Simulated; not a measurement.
**Hexafluoro-1,3-butadiene (C4F6): a spread of methods and bases**

How do the results and run time of hexafluoro-1,3-butadiene (C4F6) respond when the settings are drawn wide?

Program: an electronic-structure code, Gaussian basis. Level of theory: the settings change from run to run. These are calculated values, not measurements.

### 1 The relaxed structure

The structure was relaxed beforehand with PBE0-D4 in a triple-zeta def2 set.

SMILES `FC(F)=C(F)C(F)=C(F)F`, 10 atoms, charge 0, spin multiplicity 1.

Atoms are counted from 1 here; the program's logs count them from 0.

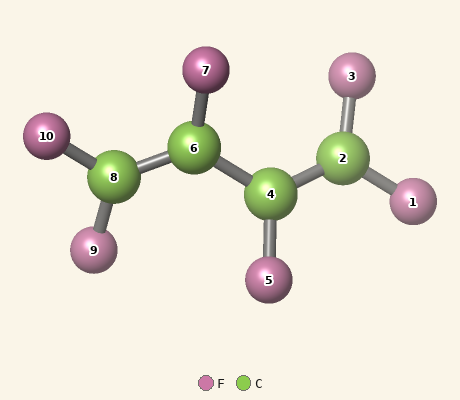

The structure; fluorine pink, carbon green; atoms are numbered from 1 in the order of the file.

Coordinates:

```xyz
10
charge 0, multiplicity 1
F    -2.0867    1.6052    1.3774
C    -1.1240    0.7382    1.2243
F    -0.8713    0.0787    2.3221
C    -0.4652    0.5611    0.0820
F    -0.8566    1.2639   -0.9863
C     0.6792   -0.3100   -0.0918
F     1.5021   -0.4417    0.9541
C     0.9868   -0.9520   -1.2158
F     0.2416   -0.9444   -2.2876
F     2.0773   -1.6501   -1.3754
```

### 2 SVWN5/cc-pCVTZ

Options: charge -1, multiplicity 2, density fitting with def2-universal-jkfit, finite nuclei, high accuracy.

in.yaml

```yaml
crystal:
  periodic: [false, false, false]
  atoms:
    - {symbol: F, position_ang: [-2.086740, 1.605239, 1.377435]}
    - {symbol: C, position_ang: [-1.123967, 0.738242, 1.224281]}
    - {symbol: F, position_ang: [-0.871277, 0.078664, 2.322103]}
    - {symbol: C, position_ang: [-0.465181, 0.561113, 0.082023]}
    - {symbol: F, position_ang: [-0.856639, 1.263923, -0.986288]}
    - {symbol: C, position_ang: [0.679211, -0.310026, -0.091812]}
    - {symbol: F, position_ang: [1.502124, -0.441653, 0.954091]}
    - {symbol: C, position_ang: [0.986776, -0.952045, -1.215796]}
    - {symbol: F, position_ang: [0.241567, -0.944362, -2.287636]}
    - {symbol: F, position_ang: [2.077324, -1.650095, -1.375399]}
basis:
  gaussian: {orbitals: cc-pCVTZ, fitting: {mean_field: def2-universal-jkfit}, nuclear_model: gaussian}
total_charge: -1
magnetization: {spin_polarized: true, initial_magnetization: 1}
hamiltonian: {xc: {name: SVWN5}}
accuracy: high
output: {forces: true}
```

Run with:

```bash
$ dft run in.yaml --threads 2 --pin off --events-out ev --progress --plain --max-ram 32768MiB --backend cuda --devices 0, --max-vram 18GiB
```

The program printed (excerpt; [...] marks lines left out):

```text
Functional definition: SVWN5
  name "SVWN5"
  cite "Dirac, Proc. Camb. Phil. Soc. 26, 376 (1930) doi:10.1017/S0305004100016108"
  cite "Slater, Phys. Rev. 81, 385 (1951) doi:10.1103/PhysRev.81.385"
  cite "Vosko, Wilk & Nusair, Can. J. Phys. 58, 1200 (1980) doi:10.1139/p80-159"
[...]
762 factors; integrals over basis functions are off by at most 2.0e1 eV
[...]
mean field -20314.74898076 eV, -746.5532552116 hartree, gradient 1.8e-8 eV, S^2 0.752347; 1 other end points of the search recorded, 0 dependent functions left out
[...]
reference -20314.74898333 eV, -746.5532553058 hartree; 40, 39 occupied and 390, 391 virtual orbitals, 762 factors
Total energy: -20314.74898333 eV, -746.5532553058 hartree
Atom 0 at    -2.086740     1.605239     1.377435 Å, force    -1.441772     1.815938     0.522096 eV/Å
Atom 1 at    -1.123967     0.738242     1.224281 Å, force    -0.572249    -0.297458    -0.030182 eV/Å
Atom 2 at    -0.871277     0.078664     2.322103 Å, force     0.213951    -1.101749     1.572877 eV/Å
Atom 3 at    -0.465181     0.561113     0.082023 Å, force     3.743366    -1.716344    -0.888034 eV/Å
Atom 4 at    -0.856639     1.263923    -0.986288 Å, force    -0.850461     0.474638    -1.157003 eV/Å
Atom 5 at     0.679211    -0.310026    -0.091812 Å, force    -2.643572     3.171182     0.833275 eV/Å
Atom 6 at     1.502124    -0.441653     0.954091 Å, force     0.733398    -0.629238     1.163236 eV/Å
Atom 7 at     0.986776    -0.952045    -1.215796 Å, force    -0.121277    -0.618268     0.058625 eV/Å
Atom 8 at     0.241567    -0.944362    -2.287636 Å, force    -1.178197    -0.176171    -1.520157 eV/Å
Atom 9 at     2.077324    -1.650095    -1.375399 Å, force     2.116812    -0.922531    -0.554733 eV/Å
Dipole moment:    -0.025205    -0.033757     0.001580 e Å
```

Wall time 9 s (1 × H100 (card shared with other runs) with 2 threads of AMD EPYC 7R13, shared host); peak host memory 0.91 GiB.

Largest force 4.213 eV/Å, ⟨S²⟩ 0.752.

### 3 BLYP/cc-pVTZ

This run has charge +1, multiplicity 2, D3(BJ) with three-body dispersion.

in.yaml: that of step 2 with these lines changed.

```diff
@@ -14,7 +14,5 @@
 basis:
-  gaussian: {orbitals: cc-pCVTZ, fitting: {mean_field: def2-universal-jkfit}, nuclear_model: gaussian}
-total_charge: -1
+  gaussian: {orbitals: cc-pVTZ}
+total_charge: 1
 magnetization: {spin_polarized: true, initial_magnetization: 1}
-hamiltonian: {xc: {name: SVWN5}}
-accuracy: high
-output: {forces: true}
+hamiltonian: {xc: {name: BLYP}, dispersion: d3bjatm}
```

The command is unchanged.

The program printed:

```text
Functional definition: BLYP
  name "BLYP"
  cite "Becke, Phys. Rev. A 38, 3098 (1988) doi:10.1103/PhysRevA.38.3098"
  cite "Lee, Yang & Parr, Phys. Rev. B 37, 785 (1988) doi:10.1103/PhysRevB.37.785"
  parameter beta = 0.0042
  parameter a = 0.04918
  parameter b = 0.132
  parameter c = 0.2533
  parameter d = 0.349
  exchange = b88_x(beta = beta)
  correlation = lyp_c(a = a, b = b, c = c, d = d)
1532 factors; their error is unknown
mean field evaluation 1: about -20435.5583 eV, gradient 5.2e1 eV
mean field evaluation 2: about -20428.7708 eV, gradient 7.1e1 eV
mean field evaluation 4: about -20443.1905 eV, gradient 3.0e0 eV
mean field evaluation 8: about -20443.2226 eV, gradient 3.3e-1 eV
mean field evaluation 16: about -20443.1489 eV, gradient 6.6e-4 eV
mean field -20443.14889172 eV, -751.2718649068 hartree, gradient 3.4e-5 eV, S^2 0.751768; 1 other end points of the search recorded, 0 dependent functions left out
reference -20443.14914603 eV, -751.2718742523 hartree; 39, 38 occupied and 261, 262 virtual orbitals, 1532 factors
Total energy: -20443.58647299 eV, -751.2879457219 hartree
```

Wall time 7.5 s (1 × H100 (card shared with other runs) with 2 threads of AMD EPYC 7R13, shared host); peak host memory 0.87 GiB.

⟨S²⟩ 0.752.

### 4 B3LYP5/def2-SVP

in.yaml: that of step 3 with these lines changed.

```diff
@@ -14,5 +14,3 @@
 basis:
-  gaussian: {orbitals: cc-pVTZ}
-total_charge: 1
-magnetization: {spin_polarized: true, initial_magnetization: 1}
-hamiltonian: {xc: {name: BLYP}, dispersion: d3bjatm}
+  gaussian: {orbitals: def2-SVP}
+hamiltonian: {xc: {name: B3LYP5}}
```

Run with:

```bash
$ dft run in.yaml --threads 2 --pin off --events-out ev --progress --plain --max-ram 32768MiB --backend cpu
```

The program printed (excerpt; [...] marks lines left out):

```text
Functional definition: B3LYP5
  name "B3LYP5"
  cite "Stephens, Devlin, Chabalowski & Frisch, J. Phys. Chem. 98, 11623 (1994) doi:10.1021/j100096a001"
  cite "Becke, Phys. Rev. A 38, 3098 (1988) doi:10.1103/PhysRevA.38.3098"
  cite "Lee, Yang & Parr, Phys. Rev. B 37, 785 (1988) doi:10.1103/PhysRevB.37.785"
  cite "Vosko, Wilk & Nusair, Can. J. Phys. 58, 1200 (1980) doi:10.1139/p80-159"
[...]
1368 factors; integrals over basis functions are off by at most 1.3e-3 eV
[...]
mean field -20422.40744105 eV, -750.5096306535 hartree, gradient 3.4e-5 eV, S^2 0.000000; 0 other end points of the search recorded, 0 dependent functions left out
reference -20422.40760495 eV, -750.5096366768 hartree; 39, 39 occupied and 101, 101 virtual orbitals, 1368 factors
Total energy: -20422.40760495 eV, -750.5096366768 hartree
```

Wall time 2.6 s (2 threads of AMD EPYC 7R13, shared host); peak memory 0.41 GiB.

### 5 revPBE0/aug-cc-pVDZ

Options: D3(BJ) with three-body dispersion, the search for lower states set to full.

in.yaml: that of step 4 with these lines changed.

```diff
@@ -14,3 +14,4 @@
 basis:
-  gaussian: {orbitals: def2-SVP}
-hamiltonian: {xc: {name: B3LYP5}}
+  gaussian: {orbitals: aug-cc-pVDZ}
+hamiltonian: {xc: {name: revPBE0}, dispersion: d3bjatm}
+scf: {lower_state_search: full}
```

Launched as before.

The program printed (excerpt; [...] marks lines left out):

```text
Functional definition: revPBE0
  name "revPBE0"
  cite "Zhang & Yang, Phys. Rev. Lett. 80, 890 (1998) doi:10.1103/PhysRevLett.80.890"
  cite "Adamo & Barone, J. Chem. Phys. 110, 6158 (1999) doi:10.1063/1.478522"
  cite "Perdew, Burke & Ernzerhof, Phys. Rev. Lett. 77, 3865 (1996) doi:10.1103/PhysRevLett.77.3865"
[...]
2004 factors; their error is unknown
[...]
mean field -20439.03836480 eV, -751.1208058286 hartree, gradient 1.3e-5 eV, S^2 0.000000; 0 other end points of the search recorded, 0 dependent functions left out
reference -20439.03843174 eV, -751.1208082886 hartree; 39, 39 occupied and 191, 191 virtual orbitals, 2004 factors
Total energy: -20439.49417300 eV, -751.1375564711 hartree
```

It took 7 s on 2 threads of AMD EPYC 7R13, shared host; peak memory 0.71 GiB.

### 6 wB97M-V/x2c-TZVPPall

This run has unrestricted orbitals, atoms shaken by 0.03 Å, high accuracy.

in.yaml

```yaml
crystal:
  periodic: [false, false, false]
  atoms:
    - {symbol: F, position_ang: [-2.086487, 1.636790, 1.369195]}
    - {symbol: C, position_ang: [-1.218287, 0.734895, 1.260984]}
    - {symbol: F, position_ang: [-0.873007, 0.067127, 2.324048]}
    - {symbol: C, position_ang: [-0.451977, 0.586384, 0.086690]}
    - {symbol: F, position_ang: [-0.843469, 1.260806, -0.995435]}
    - {symbol: C, position_ang: [0.647346, -0.293843, -0.072274]}
    - {symbol: F, position_ang: [1.519258, -0.422467, 0.953836]}
    - {symbol: C, position_ang: [0.955431, -0.932066, -1.222358]}
    - {symbol: F, position_ang: [0.261035, -0.965932, -2.282279]}
    - {symbol: F, position_ang: [2.074500, -1.637931, -1.373509]}
basis:
  gaussian: {orbitals: x2c-TZVPPall}
magnetization: {spin_polarized: true, initial_magnetization: 0}
hamiltonian: {xc: {name: wB97M-V}}
accuracy: high
output: {forces: true}
```

Run with:

```bash
$ dft run in.yaml --threads 2 --pin off --events-out ev --progress --plain --max-ram 32768MiB --backend cuda --devices 0, --max-vram 18GiB
```

The program printed (excerpt; [...] marks lines left out):

```text
Functional definition: wB97M-V
  name "wB97M-V"
  cite "Mardirossian & Head-Gordon, J. Chem. Phys. 144, 214110 (2016) doi:10.1063/1.4952647"
  cite "Becke, J. Chem. Phys. 107, 8554 (1997) doi:10.1063/1.475007"
  cite "Vydrov & Van Voorhis, J. Chem. Phys. 133, 244103 (2010) doi:10.1063/1.3521275"
  # Of w^i u^j: cxij and so on, Table III.
[...]
  gx(w, u) = 1 - cx + cx01*u + cx10*w
  gss(w, u) = css00 + css04*u^4 + css10*w + css20*w^2 + css43*w^4*u^3
  gos(w, u) = cos00 + cos10*w + (cos20 + cos21*u)*w^2 + (cos60 + cos61*u)*w^6
[...]
      + integral(e_c_pw_mod_opposite_spin*gos(b97_w_opposite, b97_u_opposite)) + vv10(b, c)
5435 factors; integrals over basis functions are off by at most 4.3e-8 eV
489 factors; integrals over basis functions are off by at most 1.3e-9 eV
[...]
Relativity: scalar
Atom 0 at    -2.086487     1.636790     1.369195 Å, force    -2.055645     1.531489     0.911545 eV/Å
Atom 1 at    -1.218287     0.734895     1.260984 Å, force     4.774167    -1.769481    -4.644006 eV/Å
Atom 2 at    -0.873007     0.067127     2.324048 Å, force    -0.541094     0.012299     0.819029 eV/Å
Atom 3 at    -0.451977     0.586384     0.086690 Å, force    -2.951324     0.561696     3.478319 eV/Å
Atom 4 at    -0.843469     1.260806    -0.995435 Å, force    -0.161140     0.385919    -0.389867 eV/Å
Atom 5 at     0.647346    -0.293843    -0.072274 Å, force     1.400522    -1.261963    -1.252938 eV/Å
Atom 6 at     1.519258    -0.422467     0.953836 Å, force    -0.219655     0.041422    -0.113533 eV/Å
Atom 7 at     0.955431    -0.932066    -1.222358 Å, force     1.513917    -0.031241     2.534166 eV/Å
Atom 8 at     0.261035    -0.965932    -2.282279 Å, force    -1.370249     0.154424    -1.601289 eV/Å
Atom 9 at     2.074500    -1.637931    -1.373509 Å, force    -0.389498     0.375435     0.258575 eV/Å
Dipole moment:    -0.184285     0.022752     0.031828 e Å
```

It took 23 s on 1 × H100 (card shared with other runs) with 2 threads of AMD EPYC 7R13, shared host; peak host memory 2 GiB.

Largest force 6.891 eV/Å, dipole 0.90 D, ⟨S²⟩ 0.000.

[end of part 1 of 2]
